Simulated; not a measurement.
**AlMe3 (C3H9Al): structure and electronic state**

Aim: characterise AlMe3 (C3H9Al) as a singlet: its structure, frontier levels and distribution of charge.

Program: an electronic-structure code, Gaussian basis. Level of theory: RKS PBE0-D4/def2-TZVP. These are calculated values, not measurements.

Plan: a search for the lowest solution at PBE0-D4/def2-SVP; a single point at PBE0-D4/def2-TZVP.

2 further runs of the same task are left out: 2 set aside as unsound or not needed.

## 1. The structure

The geometry is that of the singlet, from an earlier relaxation (B3LYP-D4/def2-SVP).

13 atoms, charge 0, spin multiplicity 1.

Atoms are counted from 1 here; the program's logs count them from 0.

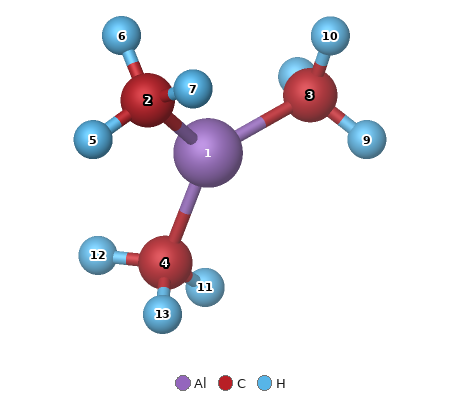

The geometry (aluminium purple, carbon red, hydrogen blue); atoms are numbered from 1 in the order of the file.

Bonds by kind at the end (by distance):

```csv
bond,count,shortest (Å),longest (Å)
Al–C,3,1.966,1.967
C–H,9,1.103,1.106
```

## 2. Searching for the lowest solution, PBE0-D4/def2-SVP

start.molden holds the orbitals of an earlier run on this state, given as this run's starting guess.

in.yaml

```yaml
crystal:
  periodic: [false, false, false]
  atoms:
    - {symbol: Al, position_ang: [-0.000240, 0.000528, -0.009317]}
    - {symbol: C, position_ang: [1.966140, -0.020428, -0.015352]}
    - {symbol: C, position_ang: [-0.966106, 1.713388, -0.005283]}
    - {symbol: C, position_ang: [-1.000334, -1.692530, 0.011747]}
    - {symbol: H, position_ang: [2.399633, -1.033180, -0.060787]}
    - {symbol: H, position_ang: [2.366389, 0.470094, 0.891464]}
    - {symbol: H, position_ang: [2.368840, 0.554633, -0.869232]}
    - {symbol: H, position_ang: [-1.573065, 1.818261, 0.913316]}
    - {symbol: H, position_ang: [-1.682419, 1.769452, -0.845358]}
    - {symbol: H, position_ang: [-0.308104, 2.595837, -0.067874]}
    - {symbol: H, position_ang: [-2.094982, -1.564031, -0.016656]}
    - {symbol: H, position_ang: [-0.759146, -2.279685, 0.917340]}
    - {symbol: H, position_ang: [-0.716608, -2.332358, -0.843998]}
basis:
  gaussian: {orbitals: def2-SVP, initial_orbitals: start.molden}
hamiltonian: {xc: pbe0, dispersion: d4}
output: {orbitals: {seedname: orbitals}}
```

Command:

```sh
dft run in.yaml --threads 2 --pin off --events-out ev --progress --plain --max-ram 4352MiB
```

Log:

```text
Functional definition: PBE0
  name "PBE0"
  cite "Adamo & Barone, J. Chem. Phys. 110, 6158 (1999) doi:10.1063/1.478522"
  cite "Perdew, Burke & Ernzerhof, Phys. Rev. Lett. 77, 3865 (1996) doi:10.1103/PhysRevLett.77.3865"
  parent pbe
  parameter a = 0.25
  parameter kappa = 0.804
  parameter beta = 0.06672455060314922
  exchange = (1 - a)*pbe_x(kappa = kappa, mu = beta*pi^2/3) + a*exact_x
  correlation = pbe_c(beta = beta)
1222 factors; their error is unknown
mean field evaluation 1: about -9694.1096 eV, gradient 1.3e2 eV
mean field evaluation 2: about -9741.9333 eV, gradient 8.0e1 eV
mean field evaluation 4: about -9830.3512 eV, gradient 4.0e1 eV
mean field evaluation 8: about -9843.6893 eV, gradient 1.9e-1 eV
mean field evaluation 16: about -9843.6893 eV, gradient 1.9e-1 eV
mean field -9843.68937312 eV, -361.7489121700 hartree, gradient 6.2e-5 eV, S^2 0.000000; 1 other end points of the search recorded, 0 dependent functions left out
reference -9843.68940312 eV, -361.7489132723 hartree; 20, 20 occupied and 85, 85 virtual orbitals, 1222 factors
Total energy: -9843.86032139 eV, -361.7551944028 hartree
```

Run time: 2.8 s. Hardware: 2 threads of Intel Xeon Platinum 8375C at 2.90GHz, shared host.

HOMO -7.51 eV, LUMO -0.32 eV.

## 3. Single point, PBE0-D4/def2-TZVP

Edit in.yaml of step 2 so:

```diff
@@ -17,4 +17,5 @@
 basis:
-  gaussian: {orbitals: def2-SVP, initial_orbitals: start.molden}
+  gaussian: {orbitals: def2-TZVP, initial_orbitals: start.molden}
 hamiltonian: {xc: pbe0, dispersion: d4}
+scf: {omitted_lower_state_checks: [starts]}
 output: {orbitals: {seedname: orbitals}}
```

The command is unchanged.

Log:

```text
Functional definition: PBE0
  name "PBE0"
  cite "Adamo & Barone, J. Chem. Phys. 110, 6158 (1999) doi:10.1063/1.478522"
  cite "Perdew, Burke & Ernzerhof, Phys. Rev. Lett. 77, 3865 (1996) doi:10.1103/PhysRevLett.77.3865"
  parent pbe
  parameter a = 0.25
  parameter kappa = 0.804
  parameter beta = 0.06672455060314922
  exchange = (1 - a)*pbe_x(kappa = kappa, mu = beta*pi^2/3) + a*exact_x
  correlation = pbe_c(beta = beta)
these checks for a lower state are left out or cut short: starts
1215 factors; their error is unknown
mean field evaluation 1: about -9847.5492 eV, gradient 9.3e1 eV
mean field evaluation 2: about -9849.5293 eV, gradient 2.1e0 eV
mean field evaluation 4: about -9849.5436 eV, gradient 3.3e-1 eV
mean field evaluation 8: about -9849.5437 eV, gradient 2.0e-5 eV
mean field -9849.54373093 eV, -361.9640558513 hartree, gradient 2.0e-5 eV, S^2 0.000000; 0 other end points of the search recorded, 0 dependent functions left out
reference -9849.54376632 eV, -361.9640571517 hartree; 20, 20 occupied and 164, 164 virtual orbitals, 1215 factors
Total energy: -9849.71468459 eV, -361.9703382821 hartree
Checks for a lower state left out: starts
```

Run time: 3.8 s. Hardware: 2 threads of Intel Xeon Platinum 8375C at 2.90GHz, shared host.

HOMO -7.55 eV, LUMO -0.37 eV.

Mulliken charges, from this run's orbitals:

Al1 0.63; C2 -0.62; C3 -0.62; C4 -0.62; H5 0.14; H6 0.14; H7 0.14; H8 0.14; H9 0.14; H10 0.14; H11 0.14; H12 0.14; H13 0.14

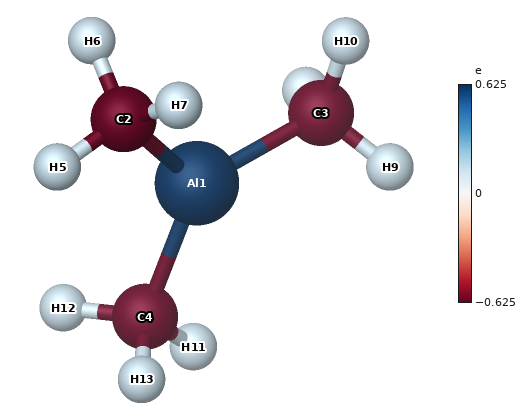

Mulliken charges, from this run's orbitals, as colours on the atoms.

Largest Mayer bond orders: Al1–C2 0.97; Al1–C3 0.97; Al1–C4 0.97; C2–H5 0.95; C3–H10 0.95; C4–H11 0.95; C2–H7 0.94; C3–H9 0.94; C4–H13 0.94; C2–H6 0.94.

## 4. What came out

| quantity | value |
| --- | --- |
| point group | C3 |
| commonest bond, hydrogen aside | Al–C, 3 of mean length 1.966 Å |
| HOMO, LUMO at PBE0-D4/def2-TZVP | -7.55, -0.37 eV |

In words: No usable vibrations, so a minimum isn't proven. The point group is read from a loosely relaxed geometry; soft torsions can leave it below the true symmetry.
